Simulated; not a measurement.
# Vibrational spectrum of crystalline CdS

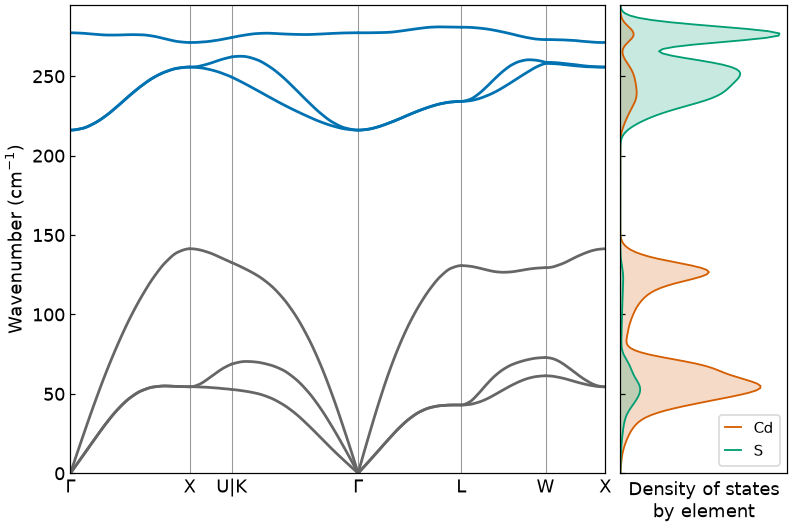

Hawleyite (CdS) in the cubic space group F4̄3m, with a = 5.926 Å. The phonons were computed with PBE by density-functional perturbation theory on 4 × 4 × 4 wavevectors (a plane-wave cutoff of 420 eV and 8 × 8 × 8 k-points), at the computed lattice constants. Acoustic and optical branches have colours of their own. The density of states beside it is slightly smoothed.

The primitive cell holds two atoms, which makes six branches: three acoustic ones and three optical ones. On the lines shown the spectrum ends at 281 cm⁻¹, at L. Between 141 and 216 cm⁻¹ there are no modes; this gap parts the acoustic from the optical branches. Under the gap Cd carries about 90 % of the kinetic energy, over it S carries about 90 %. The slopes of the acoustic branches next to Γ give speeds of sound towards X of 1.9 km/s for the two transverse waves and 3.9 km/s for the longitudinal one. The zero-point energy comes to 30.7 meV per atom. Close to Γ the long-range electric field of the longitudinal optical vibrations matters: towards X the highest mode starts at 277 cm⁻¹, while without that field no zone-centre mode would lie above 216 cm⁻¹.

Run time: 2.9 min on 2 threads of Arm Neoverse V2, shared host (DFPT phonons, PBE, CdS, 2 atoms, k-mesh 8×8×8, cutoff 420 eV, q-mesh 4×4×4).
